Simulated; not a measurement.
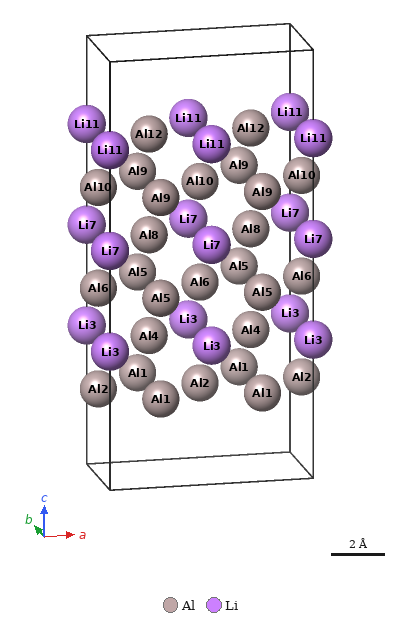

The input geometry (spheres-only view of the 2 × 1 repeat of the cell, with the vacuum cut short, seen slightly off an axis; atoms are numbered from 1 in the order of the input). An atom can appear more than once, as a periodic image.

## Geometry relaxation, with input and output: LiAl₃ (part 1 of 2)

LiAl₃ (slab, 12 atoms in the cell), computed with DFT PBE, scalar-relativistic, plane waves, PAW, no spin polarisation.

The structure derives from a Materials Project entry. The input holds or restrains some coordinates. Forces given for the steps count only the free coordinates. It belongs to a series of runs on one base structure; here: clean surface, atoms relaxed. Figures and captions count atoms from 1; the log counts them from 0 in places.

**Input file**
```yaml
crystal:
  lattice:
    - [3.995837, 0.0, 0.0]
    - [0.0, 3.995837, 0.0]
    - [0.0, 0.0, 27.9895924835]
  atoms:
    - { symbol: Al, position: [0.5, 0.0, 0.3215480899] }
    - { symbol: Al, position: [0.0, 0.5, 0.3215480899] }
    - { symbol: Li, position: [0.0, 0.0, 0.3929288499] }
    - { symbol: Al, position: [0.5, 0.5, 0.3929288499] }
    - { symbol: Al, position: [0.5, 0.0, 0.46430962] }
    - { symbol: Al, position: [0.0, 0.5, 0.46430962] }
    - { symbol: Li, position: [0.0, 0.0, 0.53569038] }
    - { symbol: Al, position: [0.5, 0.5, 0.53569038] }
    - { symbol: Al, position: [0.5, 0.0, 0.6070711501] }
    - { symbol: Al, position: [0.0, 0.5, 0.6070711501] }
    - { symbol: Li, position: [0.0, 0.0, 0.6784519101] }
    - { symbol: Al, position: [0.5, 0.5, 0.6784519101] }
basis:
  ecutwfc: 420.0
  fft_grid_basis: typed
kpoints:
  mp_grid: { grid: [7, 7, 1] }
hamiltonian:
  xc: pbe
  pseudopotentials: { kind: paw }
scf:
  occupations: { method: gaussian, width: 0.1 }
output:
  forces: true
  eigenvalues: true
efield:
  axis: 3
  dipole_correction: true
  ramp_width: 0.04
relax:
  adjacent_minimum: "off"
  f_tol: 0.04
  max_steps: 40
  constraints: [{ sites: [0, 1, 2, 3, 4, 5] }]
```

Hardware: 1 thread of Arm Neoverse N1, 98 GiB of memory available, shared host.

Launch command:
```bash
dft run input.yaml --threads 1 --pin off --max-ram 2211MiB --backend cpu --events-out ev --progress --plain --runs-dir out
```

**What the program printed**
```
Engine: dft, aarch64-unknown-linux-gnu
Pseudopotentials: kind: paw
Pseudopotential: Al, paw, valence charge 3, recommended cutoff 420 eV (normal), Al.paw
Pseudopotential: Li, paw, valence charge 3, recommended cutoff 420 eV (normal), Li.paw
Functional definition: PBE
  parameter kappa = 0.804
  parameter beta = 0.06672455060314922
  exchange = pbe_x(kappa = kappa, mu = beta*pi^2/3)
  correlation = pbe_c(beta = beta)
Crystal: 12 atoms, lattice volume = 446.902 Å³
Basis set: ecut = 420 eV, 8733 PW (Γ), exchange–correlation on 54×54×384 points (8 copies of the dense FFT grid, shifted against one another)
Bands: 30, of which v1, the nominal top of the filled ones, is band 18 counted from 1 (17 counted from 0)
Symmetry: 8 space group operations
Space group: P4mm (ITA 99), of the structure as read, at distance tolerance 7.6e-5 Å
k-points: 10 of 49
Non-local potential: Al, projectors of the file, l = 0: 2, l = 1: 2, l = 2: 1
Non-local potential: Li, projectors of the file, l = 0: 3, l = 1: 2, l = 2: 1
PAW form: soft (Blöchl's): semilocal exchange-correlation on the pseudo side does not see the compensation charge
PAW one-centre angular grid: Al, 110 points (default); XC on 64 Gauss nodes
PAW one-centre angular grid: Li, 110 points (default); XC on 64 Gauss nodes
Initial density: superposition of atomic densities (neutral atoms: chi_scale 0, normalization atom), corrected by the library's trained network
Initial wavefunctions: pseudopotential atomic-orbital guess
Functional: x = pbe(κ = 0.804, μ = 0.2195149727645171), c = pbe(β = 0.06672455060314922)
SCF iter   1: F=—  HF=-5450.848009 eV  |F-HF|=—  |Δ(HF+E_count)|=         —  Δρ=2.04e-3  dr2=1.05e0  ethr=1.77e-3  p=-0.018 e·Å  D=-7.41e-3 V/Å  ΔV_dip=0.21 eV  dr2_dipole=6.01e-1  V_vac-E_F(+/−)=4.54/4.33 eV  ⟨swp⟩=11.2  Hψ=2107  notcnv=0  defer=3
efield: sawtooth ramp at fractional position 0.9800 (placed from the atoms, in the widest stretch of the axis that holds none; the zero of the levels goes with the place), width 0.0400; the density the first Hamiltonian is built on has a dipole p = -0.018 e·Å; the dipole correction subtracts the counter field D = -7.41e-3 V/Å, which shifts the + side's vacuum level by +0.21 eV against the − side's; the planar-averaged density in the ramp window peaks in size at 1.8e-6 e/Å³
preconditioner: auto → LDOS  [metal: Δε(μ)=0.077 eV  Ē_g=6.174 eV  σ=0.100 eV  W_gap=0.39  n_scr=42 (ndim 8)  ℏωp=9.6 eV  f_vac=0.473  D(μ)=4.48/eV (n_scr^D=10)  β→1.0]
SCF iter   2: F=—  HF=-5450.818155 eV  |F-HF|=—  |Δ(HF+E_count)|=   2.99e-2  Δρ=1.09e-3  dr2=5.03e-2  ethr=1.77e-3  p=0.038 e·Å  D=1.53e-2 V/Å  ΔV_dip=-0.43 eV  dr2_dipole=2.71e-2  V_vac-E_F(+/−)=3.97/4.40 eV  ⟨swp⟩=1.0  Hψ=380  notcnv=0  defer=15
SCF iter   3: F=—  HF=-5450.815977 eV  |F-HF|=—  |Δ(HF+E_count)|=   2.18e-3  Δρ=2.19e-4  dr2=3.00e-3  ethr=1.40e-4  p=0.021 e·Å  D=8.68e-3 V/Å  ΔV_dip=-0.24 eV  dr2_dipole=1.29e-3  V_vac-E_F(+/−)=4.15/4.39 eV  ⟨swp⟩=1.7  Hψ=265  notcnv=0  defer=31
SCF iter   4: F=—  HF=-5450.816091 eV  |F-HF|=—  |Δ(HF+E_count)|=   1.14e-4  Δρ=5.09e-5  dr2=9.19e-5  ethr=8.32e-6  p=0.022 e·Å  D=8.74e-3 V/Å  ΔV_dip=-0.24 eV  dr2_dipole=2.71e-5  V_vac-E_F(+/−)=4.13/4.38 eV  ⟨swp⟩=1.5  Hψ=282  notcnv=0  defer=28
iter 5 did not close the SCF: its close was put off for the readings that it lacked (scf_convergence_deferred on its scf_iter line)
SCF iter   5: F=-5450.816111 eV  HF=-5450.816112 eV  |F-HF|=7.86e-7  |Δ(HF+E_count)|=   2.07e-5  Δρ=1.65e-5  dr2=3.03e-6  ethr=2.55e-7  p=0.021 e·Å  D=8.56e-3 V/Å  ΔV_dip=-0.24 eV  dr2_dipole=7.61e-8  V_vac-E_F(+/−)=4.13/4.37 eV  ⟨swp⟩=2.0  Hψ=399  notcnv=0  defer=28
SCF iter   6: F=-5450.816112 eV  HF=-5450.816113 eV  |F-HF|=9.15e-7  |Δ(HF+E_count)|=   1.05e-6  Δρ=4.35e-6  dr2=8.19e-7  ethr=8.42e-9  p=0.021 e·Å  D=8.61e-3 V/Å  ΔV_dip=-0.24 eV  dr2_dipole=4.58e-7  V_vac-E_F(+/−)=4.13/4.37 eV  ⟨swp⟩=13.8  Hψ=1732  notcnv=0
SCF 1 converged in 6 iterations: F = -5450.816112 eV  dr2 = 8.19e-7
  greatest PAW one-centre occupation: 1.000 electrons in one spin orbital (limit 2), on the Li atom at site 2 (counted from 0), in its partial waves of l = 0
relax step   1: F+E_penalty+E_count = -5450.81611175 eV  Δ(F+E_penalty+E_count) = +0.000e0 eV  max|allowed force component| = 2.463e-1 eV/Å  Δτ_max = 0.0000 Å  (6 SCF iters, dr2 threshold 4.00e-5 eV, accepted)
Initial density: handed on by an earlier stage of this run
Initial wavefunctions: those handed on with the density
iter 1 solved again at ethr=1.35e-4 eV; its pass at ethr=3.10e-3 eV (dr2=4.88e-2 eV) is discarded
SCF iter   1: F=—  HF=-5450.859267 eV  |F-HF|=—  |Δ(HF+E_count)|=         —  Δρ=1.35e-3  dr2=4.01e-2  ethr=1.35e-4  p=0.021 e·Å  D=8.61e-3 V/Å  ΔV_dip=-0.24 eV  dr2_dipole=2.95e-4  V_vac-E_F(+/−)=4.11/4.35 eV  ⟨swp⟩=1.1  Hψ=1137  notcnv=0  defer=49
efield: sawtooth ramp at fractional position 0.9800 (handed on by an earlier solve), width 0.0400; the density the first Hamiltonian is built on has a dipole p = 0.021 e·Å; the dipole correction subtracts the counter field D = 8.61e-3 V/Å, which shifts the + side's vacuum level by -0.24 eV against the − side's; the planar-averaged density in the ramp window peaks in size at 3.9e-7 e/Å³
preconditioner: auto → LDOS  [metal: Δε(μ)=0.079 eV  Ē_g=6.131 eV  σ=0.100 eV  W_gap=0.39  n_scr=42 (ndim 8)  ℏωp=9.6 eV  f_vac=0.470  D(μ)=5.33/eV (n_scr^D=12)  β→1.0]
SCF iter   2: F=—  HF=-5450.853668 eV  |F-HF|=—  |Δ(HF+E_count)|=   5.60e-3  Δρ=4.05e-4  dr2=3.62e-3  ethr=1.11e-4  p=0.029 e·Å  D=1.16e-2 V/Å  ΔV_dip=-0.32 eV  dr2_dipole=1.88e-4  V_vac-E_F(+/−)=4.03/4.36 eV  ⟨swp⟩=2.4  Hψ=365  notcnv=0  defer=49
SCF iter   3: F=—  HF=-5450.853919 eV  |F-HF|=—  |Δ(HF+E_count)|=   2.51e-4  Δρ=1.43e-4  dr2=4.08e-4  ethr=1.01e-5  p=0.032 e·Å  D=1.31e-2 V/Å  ΔV_dip=-0.37 eV  dr2_dipole=7.95e-5  V_vac-E_F(+/−)=3.99/4.36 eV  ⟨swp⟩=2.3  Hψ=396  notcnv=0  defer=49
SCF iter   4: F=—  HF=-5450.853883 eV  |F-HF|=—  |Δ(HF+E_count)|=   3.57e-5  Δρ=4.88e-5  dr2=4.19e-5  ethr=1.13e-6  p=0.032 e·Å  D=1.30e-2 V/Å  ΔV_dip=-0.36 eV  dr2_dipole=8.22e-7  V_vac-E_F(+/−)=3.99/4.36 eV  ⟨swp⟩=2.7  Hψ=431  notcnv=0  defer=49
iter 5 did not close the SCF: its close was put off until two iterations running show no level that it waits for move by more than its bar (scf_convergence_deferred on its scf_iter line)
SCF iter   5: F=-5450.853881 eV  HF=-5450.853881 eV  |F-HF|=7.37e-7  |Δ(HF+E_count)|=   1.87e-6  Δρ=1.02e-5  dr2=1.80e-6  ethr=1.05e-8  p=0.033 e·Å  D=1.32e-2 V/Å  ΔV_dip=-0.37 eV  dr2_dipole=1.88e-9  V_vac-E_F(+/−)=3.99/4.36 eV  ⟨swp⟩=13.8  Hψ=1955  notcnv=0
SCF iter   6: F=-5450.853882 eV  HF=-5450.853882 eV  |F-HF|=1.89e-8  |Δ(HF+E_count)|=   3.17e-7  Δρ=2.21e-6  dr2=5.62e-8  ethr=4.99e-9  p=0.033 e·Å  D=1.33e-2 V/Å  ΔV_dip=-0.37 eV  dr2_dipole=5.81e-10  V_vac-E_F(+/−)=3.99/4.36 eV  ⟨swp⟩=5.6  Hψ=1103  notcnv=0
SCF 2 converged in 6 iterations: F = -5450.853882 eV  dr2 = 5.62e-8
relax step   2: F+E_penalty+E_count = -5450.85388183 eV  Δ(F+E_penalty+E_count) = -3.777e-2 eV  max|allowed force component| = 5.189e-2 eV/Å  Δτ_max = 0.1930 Å  (6 SCF iters, dr2 threshold 3.79e-6 eV, accepted)
SCF iter   1: F=—  HF=-5450.858812 eV  |F-HF|=—  |Δ(HF+E_count)|=         —  Δρ=7.92e-4  dr2=2.87e-2  ethr=3.18e-4  p=0.033 e·Å  D=1.33e-2 V/Å  ΔV_dip=-0.37 eV  dr2_dipole=2.54e-7  V_vac-E_F(+/−)=3.97/4.34 eV  ⟨swp⟩=3.1  Hψ=756  notcnv=0  defer=50
efield: sawtooth ramp at fractional position 0.9800 (handed on by an earlier solve), width 0.0400; the density the first Hamiltonian is built on has a dipole p = 0.033 e·Å; the dipole correction subtracts the counter field D = 1.33e-2 V/Å, which shifts the + side's vacuum level by -0.37 eV against the − side's; the planar-averaged density in the ramp window peaks in size at 3.6e-7 e/Å³
preconditioner: auto → LDOS  [metal: Δε(μ)=0.089 eV  Ē_g=6.114 eV  σ=0.100 eV  W_gap=0.45  n_scr=42 (ndim 8)  ℏωp=9.6 eV  f_vac=0.469  D(μ)=6.04/eV (n_scr^D=12)  β→1.0]
SCF iter   2: F=—  HF=-5450.856718 eV  |F-HF|=—  |Δ(HF+E_count)|=   2.09e-3  Δρ=2.85e-4  dr2=4.86e-3  ethr=7.97e-5  p=0.035 e·Å  D=1.40e-2 V/Å  ΔV_dip=-0.39 eV  dr2_dipole=1.29e-3  V_vac-E_F(+/−)=3.96/4.35 eV  ⟨swp⟩=1.0  Hψ=380  notcnv=0  defer=50
SCF iter   3: F=—  HF=-5450.856520 eV  |F-HF|=—  |Δ(HF+E_count)|=   1.98e-4  Δρ=1.00e-4  dr2=3.48e-4  ethr=1.35e-5  p=0.036 e·Å  D=1.44e-2 V/Å  ΔV_dip=-0.40 eV  dr2_dipole=7.77e-5  V_vac-E_F(+/−)=3.95/4.35 eV  ⟨swp⟩=2.2  Hψ=343  notcnv=0  defer=50
SCF iter   4: F=—  HF=-5450.856501 eV  |F-HF|=—  |Δ(HF+E_count)|=   1.90e-5  Δρ=4.04e-5  dr2=4.33e-5  ethr=9.67e-7  p=0.035 e·Å  D=1.43e-2 V/Å  ΔV_dip=-0.40 eV  dr2_dipole=5.53e-8  V_vac-E_F(+/−)=3.95/4.35 eV  ⟨swp⟩=2.0  Hψ=303  notcnv=0  defer=50
SCF iter   5: F=—  HF=-5450.856565 eV  |F-HF|=—  |Δ(HF+E_count)|=   6.39e-5  Δρ=8.71e-6  dr2=1.45e-6  ethr=1.20e-7  p=0.036 e·Å  D=1.44e-2 V/Å  ΔV_dip=-0.40 eV  dr2_dipole=3.06e-8  V_vac-E_F(+/−)=3.95/4.35 eV  ⟨swp⟩=2.2  Hψ=347  notcnv=0  defer=50
SCF iter   6: F=-5450.856566 eV  HF=-5450.856566 eV  |F-HF|=3.37e-8  |Δ(HF+E_count)|=   5.70e-7  Δρ=1.49e-6  dr2=3.30e-8  ethr=2.78e-10  p=0.036 e·Å  D=1.45e-2 V/Å  ΔV_dip=-0.40 eV  dr2_dipole=1.01e-9  V_vac-E_F(+/−)=3.95/4.35 eV  ⟨swp⟩=13.8  Hψ=1968  notcnv=0
SCF 3 converged in 6 iterations: F = -5450.856566 eV  dr2 = 3.30e-8
relax step   3: F+E_penalty+E_count = -5450.85656595 eV  Δ(F+E_penalty+E_count) = -2.684e-3 eV  max|allowed force component| = 7.514e-3 eV/Å  Δτ_max = 0.0862 Å  (6 SCF iters, accepted)
```

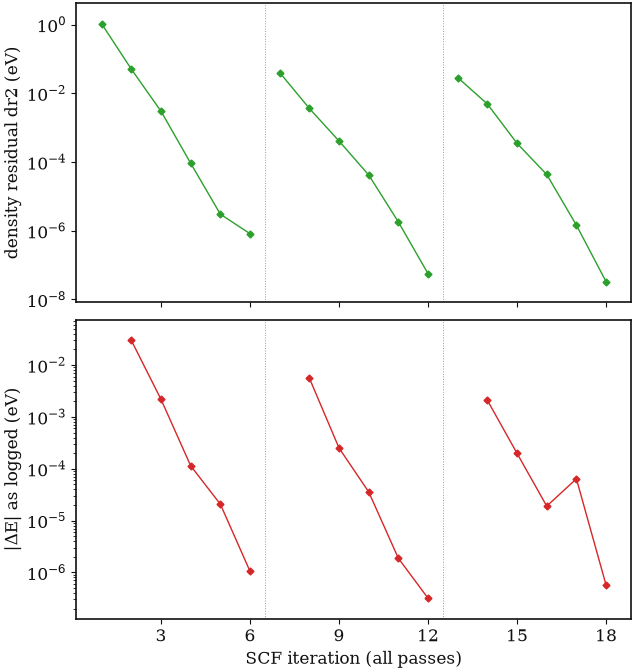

Convergence of the self-consistent field: density residual dr2 and size of the energy change against the SCF iteration. The dotted lines part the SCF passes of the relaxation: geometry steps, rejected trials and re-solves on a re-selected basis. The passes take 6, 6 and 6 iterations.

Time and hardware: the PBE relaxation behind this (12 atoms in its input) took 83 s on one thread of Arm Neoverse N1. The machine was shared, so the time is rough. The program was a development build.
